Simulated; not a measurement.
CH₇BO₂Si: molecular dynamics

The run: molecular dynamics of CH₇BO₂Si, SMILES BOC(O)[SiH3]. Method and program: UKS revPBE/def2-SVP.

The geometry comes from this level: PBE0-D4/def2-TZVP. Figures and captions count atoms from 1; the log counts them from 0 in places.

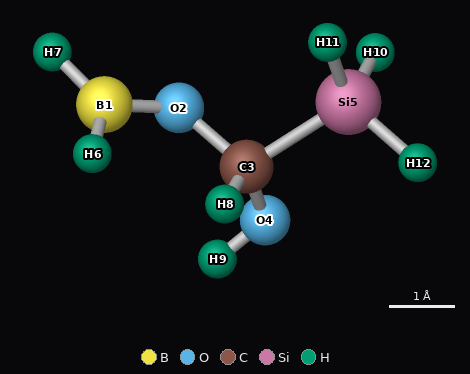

**Figure 1.** The input geometry (ball-and-stick view, seen at a tilt; atoms are numbered from 1 in the order of the input).

**The input**
```yaml
crystal:
  periodic: [false, false, false]
  atoms:
    - {symbol: B, position_ang: [-0.256650, 1.747867, 1.173345]}
    - {symbol: O, position_ang: [-0.126074, 1.106043, 0.000944]}
    - {symbol: C, position_ang: [-0.410409, -0.287664, -0.133437]}
    - {symbol: O, position_ang: [-1.400632, -0.483215, -1.085962]}
    - {symbol: Si, position_ang: [1.166809, -1.180705, -0.737623]}
    - {symbol: H, position_ang: [-0.655292, 1.153679, 2.141479]}
    - {symbol: H, position_ang: [0.029977, 2.908027, 1.195226]}
    - {symbol: H, position_ang: [-0.722639, -0.658888, 0.855006]}
    - {symbol: H, position_ang: [-2.238840, -0.148954, -0.749348]}
    - {symbol: H, position_ang: [1.553950, -0.646518, -2.064683]}
    - {symbol: H, position_ang: [2.241465, -0.926733, 0.256180]}
    - {symbol: H, position_ang: [0.895434, -2.638140, -0.817228]}
basis:
  gaussian: {orbitals: def2-SVP}
magnetization: {spin_polarized: true, initial_magnetization: 0}
hamiltonian: {xc: {name: revPBE}}
md: {timestep: 1 fs, n_steps: 30, ensemble: nvt_nose_hoover, temperature: 300, initial_velocities: maxwell_boltzmann, seed: 791}
```

Hardware: 4 threads of Arm Neoverse V1, 23 GiB of memory available, shared host.

Run as:
```bash
dft run in.yaml --threads 4 --pin off --events-out ev --progress --plain --max-ram 10444MiB
```

**What the program printed**
```
Functional definition: revPBE
  name "revPBE"
  cite "Zhang & Yang, Phys. Rev. Lett. 80, 890 (1998) doi:10.1103/PhysRevLett.80.890"
  cite "Perdew, Burke & Ernzerhof, Phys. Rev. Lett. 77, 3865 (1996) doi:10.1103/PhysRevLett.77.3865"
  parameter kappa = 1.245
  parameter beta = 0.06672455060314922
  exchange = pbe_x(kappa = kappa, mu = beta*pi^2/3)
  correlation = pbe_c(beta = beta)
1200 factors; their error is unknown
mean field evaluation 1: about -13782.8610 eV, gradient 3.7e1 eV
mean field evaluation 2: about -13769.1287 eV, gradient 7.1e1 eV
mean field evaluation 4: about -13788.5159 eV, gradient 5.6e0 eV
mean field evaluation 8: about -13788.6220 eV, gradient 3.6e-1 eV
mean field evaluation 16: about -13788.5581 eV, gradient 2.2e-4 eV
mean field -13788.55809662 eV, -506.7201638304 hartree, gradient 5.4e-5 eV, S^2 0.000000; 0 other end points of the search recorded, 0 dependent functions left out
the calculation of the forces begins
reference -13788.55814563 eV, -506.7201656314 hartree; 24, 24 occupied and 85, 85 virtual orbitals, 1200 factors
md step     0: t =     0.00 fs  T =   300.0 K  F+E_penalty+E_count = -13788.55809662 eV  E_kin = 0.387780 eV  conserved = -13788.17031662 eV  (30 SCF iters)
these checks for a lower state are left out or cut short: starts, cluster_reference, orbital_swaps, neighbouring_geometries, increment
1200 factors; their error is unknown
mean field -13788.56171305 eV, -506.7202967318 hartree, gradient 1.1e-5 eV, S^2 0.000000; 0 other end points of the search recorded, 0 dependent functions left out
the calculation of the forces begins
reference -13788.56176218 eV, -506.7202985374 hartree; 24, 24 occupied and 85, 85 virtual orbitals, 1200 factors
md step     1: t =     1.00 fs  T =   302.5 K  F+E_penalty+E_count = -13788.56171305 eV  E_kin = 0.390995 eV  conserved = -13788.17071780 eV  (31 SCF iters)
[... from here on the SCF iterations and repeated set-up lines of each step are left out, up to the last step ...]
md step     2: t =     2.00 fs  T =   279.7 K  F+E_penalty+E_count = -13788.53145709 eV  E_kin = 0.361490 eV  conserved = -13788.16996707 eV  (32 SCF iters)
md step     3: t =     3.00 fs  T =   239.8 K  F+E_penalty+E_count = -13788.47839507 eV  E_kin = 0.309936 eV  conserved = -13788.16846355 eV  (32 SCF iters)
md step     4: t =     4.00 fs  T =   199.6 K  F+E_penalty+E_count = -13788.42520499 eV  E_kin = 0.257957 eV  conserved = -13788.16726830 eV  (32 SCF iters)
md step     5: t =     5.00 fs  T =   172.8 K  F+E_penalty+E_count = -13788.39030970 eV  E_kin = 0.223339 eV  conserved = -13788.16702021 eV  (32 SCF iters)
md step     6: t =     6.00 fs  T =   162.6 K  F+E_penalty+E_count = -13788.37762728 eV  E_kin = 0.210134 eV  conserved = -13788.16758678 eV  (31 SCF iters)
md step     7: t =     7.00 fs  T =   162.9 K  F+E_penalty+E_count = -13788.37868305 eV  E_kin = 0.210603 eV  conserved = -13788.16823544 eV  (32 SCF iters)
md step     8: t =     8.00 fs  T =   166.9 K  F+E_penalty+E_count = -13788.38389280 eV  E_kin = 0.215691 eV  conserved = -13788.16843976 eV  (33 SCF iters)
md step     9: t =     9.00 fs  T =   171.6 K  F+E_penalty+E_count = -13788.39008615 eV  E_kin = 0.221817 eV  conserved = -13788.16861174 eV  (31 SCF iters)
md step    10: t =    10.00 fs  T =   175.3 K  F+E_penalty+E_count = -13788.39508943 eV  E_kin = 0.226578 eV  conserved = -13788.16898020 eV  (32 SCF iters)
md step    11: t =    11.00 fs  T =   175.4 K  F+E_penalty+E_count = -13788.39489211 eV  E_kin = 0.226714 eV  conserved = -13788.16879317 eV  (32 SCF iters)
md step    12: t =    12.00 fs  T =   175.0 K  F+E_penalty+E_count = -13788.39335465 eV  E_kin = 0.226228 eV  conserved = -13788.16790705 eV  (31 SCF iters)
md step    13: t =    13.00 fs  T =   183.5 K  F+E_penalty+E_count = -13788.40363017 eV  E_kin = 0.237151 eV  conserved = -13788.16744837 eV  (31 SCF iters)
md step    14: t =    14.00 fs  T =   205.1 K  F+E_penalty+E_count = -13788.43218965 eV  E_kin = 0.265132 eV  conserved = -13788.16825075 eV  (32 SCF iters)
md step    15: t =    15.00 fs  T =   231.1 K  F+E_penalty+E_count = -13788.46688301 eV  E_kin = 0.298686 eV  conserved = -13788.16965924 eV  (32 SCF iters)
md step    16: t =    16.00 fs  T =   245.8 K  F+E_penalty+E_count = -13788.48625985 eV  E_kin = 0.317710 eV  conserved = -13788.17032190 eV  (32 SCF iters)
md step    17: t =    17.00 fs  T =   241.1 K  F+E_penalty+E_count = -13788.47939004 eV  E_kin = 0.311691 eV  conserved = -13788.16979902 eV  (32 SCF iters)
md step    18: t =    18.00 fs  T =   221.2 K  F+E_penalty+E_count = -13788.45253033 eV  E_kin = 0.285882 eV  conserved = -13788.16907288 eV  (30 SCF iters)
md step    19: t =    19.00 fs  T =   193.5 K  F+E_penalty+E_count = -13788.41605571 eV  E_kin = 0.250072 eV  conserved = -13788.16871379 eV  (32 SCF iters)
md step    20: t =    20.00 fs  T =   163.9 K  F+E_penalty+E_count = -13788.37677177 eV  E_kin = 0.211867 eV  conserved = -13788.16791500 eV  (32 SCF iters)
md step    21: t =    21.00 fs  T =   142.5 K  F+E_penalty+E_count = -13788.34759419 eV  E_kin = 0.184145 eV  conserved = -13788.16671732 eV  (32 SCF iters)
md step    22: t =    22.00 fs  T =   141.4 K  F+E_penalty+E_count = -13788.34586094 eV  E_kin = 0.182731 eV  conserved = -13788.16665767 eV  (32 SCF iters)
md step    23: t =    23.00 fs  T =   160.2 K  F+E_penalty+E_count = -13788.37165550 eV  E_kin = 0.207041 eV  conserved = -13788.16843843 eV  (32 SCF iters)
md step    24: t =    24.00 fs  T =   179.3 K  F+E_penalty+E_count = -13788.39820335 eV  E_kin = 0.231754 eV  conserved = -13788.17062798 eV  (32 SCF iters)
md step    25: t =    25.00 fs  T =   175.4 K  F+E_penalty+E_count = -13788.39320475 eV  E_kin = 0.226660 eV  conserved = -13788.17111360 eV  (32 SCF iters)
md step    26: t =    26.00 fs  T =   143.9 K  F+E_penalty+E_count = -13788.35035325 eV  E_kin = 0.186021 eV  conserved = -13788.16927101 eV  (32 SCF iters)
md step    27: t =    27.00 fs  T =   105.5 K  F+E_penalty+E_count = -13788.29797313 eV  E_kin = 0.136390 eV  conserved = -13788.16682715 eV  (32 SCF iters)
md step    28: t =    28.00 fs  T =    87.1 K  F+E_penalty+E_count = -13788.27312918 eV  E_kin = 0.112621 eV  conserved = -13788.16600556 eV  (32 SCF iters)
md step    29: t =    29.00 fs  T =    98.5 K  F+E_penalty+E_count = -13788.28880149 eV  E_kin = 0.127351 eV  conserved = -13788.16720929 eV  (32 SCF iters)
these checks for a lower state are left out or cut short: starts, cluster_reference, orbital_swaps, neighbouring_geometries, increment
1200 factors; their error is unknown
mean field -13788.32728353 eV, -506.7116816057 hartree, gradient 1.3e-5 eV, S^2 0.000000; 0 other end points of the search recorded, 0 dependent functions left out
the calculation of the forces begins
reference -13788.32733428 eV, -506.7116834708 hartree; 24, 24 occupied and 85, 85 virtual orbitals, 1200 factors
1200 factors; their error is unknown
mean field evaluation 256: about -13788.3881 eV, gradient 3.4e-1 eV
mean field -13788.32728353 eV, -506.7116816057 hartree, gradient 1.3e-5 eV, S^2 0.000000; 1 other end points of the search recorded, 0 dependent functions left out
the calculation of the forces begins
reference -13788.32733428 eV, -506.7116834708 hartree; 24, 24 occupied and 85, 85 virtual orbitals, 1200 factors
md step    30: t =    30.00 fs  T =   127.0 K  F+E_penalty+E_count = -13788.32728353 eV  E_kin = 0.164215 eV  conserved = -13788.16916571 eV  (31 SCF iters)
```

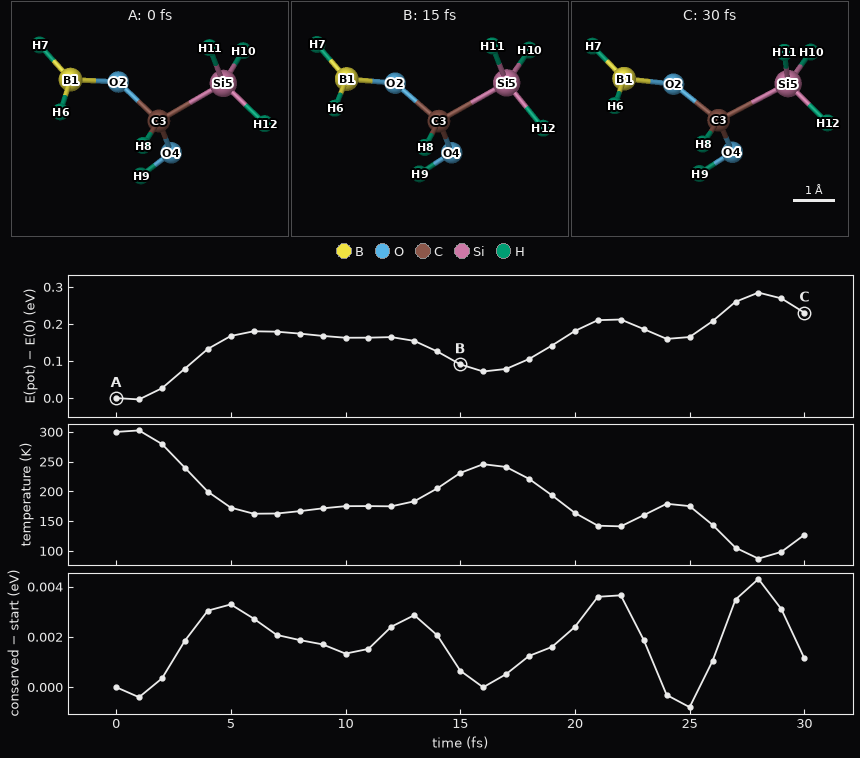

**Figure 2.** Frames of the molecular dynamics (ball-and-stick, seen at a tilt) above the curves, on which the letters mark them. The trajectory kept here has 31 frames over 30 fs. The temperature starts at 300 K, ranges from 87 to 302 K and averages 166 K over the second half. The potential energy ends 0.231 eV above its first value. The conserved quantity stays within 0.0051 eV. After an unweighted best fit of the last frame on the first, the root-mean-square displacement is 0.17 Å, and H11 has moved furthest (0.37 Å).

```
Total energy: -13788.32733428 eV, -506.7116834708 hartree
Atom 0 at    -0.303641     1.891178     1.242728 Å, force     0.128897    -0.745133    -0.824835 eV/Å
Atom 1 at    -0.214601     1.168563     0.075188 Å, force     0.301894     0.495403    -0.472539 eV/Å
Atom 2 at    -0.405058    -0.261616    -0.145606 Å, force     0.633447    -0.310710     1.108008 eV/Å
Atom 3 at    -1.382164    -0.492993    -1.107506 Å, force    -0.524844     0.476629     0.292239 eV/Å
Atom 4 at     1.213428    -1.270783    -0.789238 Å, force    -0.687650     0.803860     0.324169 eV/Å
Atom 5 at    -0.543845     1.312412     2.269604 Å, force    -0.133688    -0.186376     0.479440 eV/Å
Atom 6 at    -0.123056     3.088408     1.171294 Å, force     0.001655     0.059484    -0.080028 eV/Å
Atom 7 at    -0.675646    -0.642669     0.887117 Å, force    -0.043220    -0.225375    -0.390102 eV/Å
Atom 8 at    -2.213074    -0.080716    -0.757480 Å, force     0.343764    -0.320439    -0.331351 eV/Å
Atom 9 at     1.605269    -0.808112    -2.140162 Å, force     0.116982     0.166979    -0.289576 eV/Å
Atom 10 at     2.331787    -1.292556     0.165050 Å, force     0.541967     0.635113     0.462402 eV/Å
Atom 11 at     0.975879    -2.708913    -0.776215 Å, force    -0.679204    -0.849434    -0.277827 eV/Å
Dipole moment:    -0.208801    -0.147451     0.122966 e Å
```

**Trajectory as extended XYZ (Å, eV, eV/Å), 8 of the 31 frames kept, from step=0 to step=30**
```
12
Properties=species:S:1:pos:R:3:forces:R:3 step=0 time_fs=0.0 energy=-13788.55810 temperature=300.0
B    -0.2566    1.7479    1.1733   -0.0228   0.1784   0.2680
O    -0.1261    1.1060    0.0009    0.2822   0.4107  -0.4374
C    -0.4104   -0.2877   -0.1334   -0.2157  -0.2083  -0.2134
O    -1.4006   -0.4832   -1.0860    0.2564  -0.4177  -0.7628
Si    1.1668   -1.1807   -0.7376    0.1080  -0.0863  -0.0328
H    -0.6553    1.1537    2.1415   -0.1569  -0.2157   0.4136
H     0.0300    2.9080    1.1952    0.1176   0.5089   0.0032
H    -0.7226   -0.6589    0.8550   -0.1043  -0.2216   0.5874
H    -2.2388   -0.1490   -0.7493   -0.5896   0.2406   0.3022
H     1.5539   -0.6465   -2.0647    0.1017   0.1102  -0.3099
H     2.2415   -0.9267    0.2562    0.2711   0.0413   0.2128
H     0.8954   -2.6381   -0.8172   -0.0477  -0.3404  -0.0308
12
Properties=species:S:1:pos:R:3:forces:R:3 step=4 time_fs=4.0 energy=-13788.42520 temperature=199.6
B    -0.2629    1.7674    1.1930    0.0516   0.2352  -0.3838
O    -0.1466    1.1095    0.0044    0.3757   0.9201   0.2092
C    -0.4092   -0.2887   -0.1321   -0.3487  -0.3503   0.9050
O    -1.3959   -0.4836   -1.0942   -0.9615   0.2327   0.3864
Si    1.1808   -1.1965   -0.7475   -0.0904  -0.8646   0.6835
H    -0.6594    1.2110    2.1964   -0.0487  -0.2234   0.1359
H     0.0194    2.9488    1.1805    0.0298   0.0488   0.0036
H    -0.7539   -0.5987    0.9211    0.3514  -0.2941  -0.7779
H    -2.2149   -0.0959   -0.6829    0.3983  -0.3632  -0.6104
H     1.5948   -0.6836   -2.0718    0.0473   0.1304  -0.3663
H     2.2864   -0.8283    0.2739   -0.4301  -0.5116  -0.4216
H     0.7450   -2.7154   -0.8768    0.6253   1.0399   0.2365
12
Properties=species:S:1:pos:R:3:forces:R:3 step=9 time_fs=9.0 energy=-13788.39009 temperature=171.6
B    -0.2702    1.7961    1.2114   -0.1007   0.0217  -0.2730
O    -0.1674    1.1258    0.0120    0.3161   0.7287   0.7516
C    -0.4119   -0.2949   -0.1192    0.3953   0.3160  -0.8470
O    -1.3984   -0.4829   -1.1010    0.4743  -0.2945   0.2218
Si    1.1974   -1.2213   -0.7561   -0.4851   0.7702  -0.3728
H    -0.6659    1.2470    2.2708    0.2518   0.1175  -0.6288
H     0.0097    2.9992    1.1651   -0.0802  -0.3925   0.0654
H    -0.7369   -0.5971    0.8875   -0.1258  -0.6475   0.4499
H    -2.1709   -0.0753   -0.6959   -0.9322   0.2038  -0.0916
H     1.6468   -0.7114   -2.1321   -0.2668  -0.1433   0.4543
H     2.2690   -0.8105    0.2230    0.0501  -0.5431   0.0382
H     0.6831   -2.6290   -0.9030    0.5032  -0.1370   0.2319
12
Properties=species:S:1:pos:R:3:forces:R:3 step=13 time_fs=13.0 energy=-13788.40363 temperature=183.5
B    -0.2772    1.8195    1.2210    0.0100  -0.3908  -0.8538
O    -0.1806    1.1466    0.0255    0.1972  -0.1255   0.6440
C    -0.4106   -0.2967   -0.1163    0.0196   0.3536  -0.5038
O    -1.3994   -0.4836   -1.1027   -0.5034   0.2686   0.5940
Si    1.2079   -1.2371   -0.7644   -0.8835   1.9118  -0.4855
H    -0.6366    1.2853    2.2453   -0.0519  -0.2783   0.2047
H    -0.0084    2.9875    1.1621    0.0796   0.4154   0.0311
H    -0.7264   -0.6898    0.8891    0.0804   0.0384  -0.0967
H    -2.2273   -0.0558   -0.7501    0.5794  -0.4031  -0.3635
H     1.6504   -0.7509   -2.1234   -0.1401   0.0184   0.1000
H     2.2584   -0.8874    0.1838    0.6809  -0.2347   0.6450
H     0.7171   -2.5730   -0.8851   -0.0682  -1.5736   0.0844
12
Properties=species:S:1:pos:R:3:forces:R:3 step=17 time_fs=17.0 energy=-13788.47939 temperature=241.1
B    -0.2841    1.8386    1.2198    0.1003   0.0547  -0.2494
O    -0.1918    1.1662    0.0448    0.1726  -0.9491  -0.0940
C    -0.4088   -0.2942   -0.1200   -0.3506   0.0867   0.0730
O    -1.4025   -0.4831   -1.0999    0.9732  -0.4157  -0.2522
Si    1.2137   -1.2442   -0.7746   -0.8506  -0.0799   0.7959
H    -0.6115    1.2869    2.2417   -0.0966  -0.2259   0.3276
H    -0.0184    3.0224    1.1644   -0.0297   0.1020   0.0200
H    -0.7063   -0.7779    0.8818    0.2034   0.7065  -0.5338
H    -2.2383   -0.0759   -0.8410   -0.4037   0.2700   0.4617
H     1.6346   -0.7865   -2.1042    0.1219   0.2438  -0.5434
H     2.3299   -1.0049    0.2230   -0.1607  -0.1721  -0.1054
H     0.7573   -2.7041   -0.8511    0.3205   0.3791   0.1000
12
Properties=species:S:1:pos:R:3:forces:R:3 step=21 time_fs=21.0 energy=-13788.34759 temperature=142.5
B    -0.2900    1.8580    1.2160   -0.0370   0.1146   1.0864
O    -0.2013    1.1771    0.0632    0.2297  -1.2182  -0.8441
C    -0.4106   -0.2895   -0.1249    0.1436   0.6795  -0.9811
O    -1.3991   -0.4852   -1.0986    0.0569  -0.0054  -0.3087
Si    1.2151   -1.2510   -0.7813   -0.1572  -0.8262   0.7052
H    -0.5976    1.2610    2.2759    0.1233   0.3318  -0.4267
H    -0.0332    3.0708    1.1698   -0.1671  -0.4428   0.0116
H    -0.6642   -0.7758    0.8210   -0.3103   0.1225   0.9582
H    -2.2709   -0.0759   -0.8784    0.5994  -0.1400   0.3701
H     1.6316   -0.7913   -2.1496   -0.0084   0.0288   0.0721
H     2.3830   -1.1451    0.2513   -0.6702   0.1400  -0.5802
H     0.8382   -2.7971   -0.8045    0.1972   1.2155  -0.0627
12
Properties=species:S:1:pos:R:3:forces:R:3 step=26 time_fs=26.0 energy=-13788.35035 temperature=143.9
B    -0.2977    1.8822    1.2293    0.0250  -0.7767   0.0565
O    -0.2101    1.1755    0.0752    0.2351  -0.4800  -0.9087
C    -0.4105   -0.2742   -0.1421    0.3668  -0.1100   1.0592
O    -1.3918   -0.4890   -1.1015    0.6868  -0.2516  -0.4383
Si    1.2153   -1.2642   -0.7851   -0.3476   0.9134  -0.3379
H    -0.5620    1.2854    2.2541   -0.0932  -0.0054   0.2972
H    -0.0809    3.0647    1.1768    0.0066   0.3062  -0.0766
H    -0.6612   -0.7254    0.8815   -0.0385   0.3500  -0.5451
H    -2.2297   -0.0868   -0.8411   -0.4629   0.2570   0.4058
H     1.6245   -0.7931   -2.1841   -0.0988  -0.1082   0.5038
H     2.3356   -1.2814    0.1883    0.3342   0.6273   0.2742
H     0.9633   -2.7060   -0.7637   -0.6134  -0.7221  -0.2902
12
Properties=species:S:1:pos:R:3:forces:R:3 step=30 time_fs=30.0 energy=-13788.32728 temperature=127.0
B    -0.3036    1.8912    1.2427    0.1289  -0.7451  -0.8248
O    -0.2146    1.1686    0.0752    0.3019   0.4954  -0.4725
C    -0.4051   -0.2616   -0.1456    0.6334  -0.3107   1.1080
O    -1.3822   -0.4930   -1.1075   -0.5248   0.4766   0.2922
Si    1.2134   -1.2708   -0.7892   -0.6876   0.8039   0.3242
H    -0.5438    1.3124    2.2696   -0.1337  -0.1864   0.4794
H    -0.1231    3.0884    1.1713    0.0017   0.0595  -0.0800
H    -0.6756   -0.6427    0.8871   -0.0432  -0.2254  -0.3901
H    -2.2131   -0.0807   -0.7575    0.3438  -0.3204  -0.3314
H     1.6053   -0.8081   -2.1402    0.1170   0.1670  -0.2896
H     2.3318   -1.2926    0.1651    0.5420   0.6351   0.4624
H     0.9759   -2.7089   -0.7762   -0.6792  -0.8494  -0.2778
```

**Key numbers**

- outcome: finished
- mean temperature over the second half: 166 K
- trajectory: 30 steps, 30 fs
- ensemble: nvt_nose_hoover
- temperature in the input: 300 K
- time step: 1 fs
- potential energy (last step): −13788.3273 eV
- SCF solution under orbital rotations (last step): stable
- largest force (length of the vector) (last step): 1.314 eV/Å
- dipole moment (last step): 1.36 D
- wall time: 55 s (CPU time 3.4 min)
- peak memory: 0.18 GiB

**Remarks**

So short a trajectory is not equilibrated. The temperature stays far from the 300 K of the thermostat over the second half: the run isn't equilibrated.
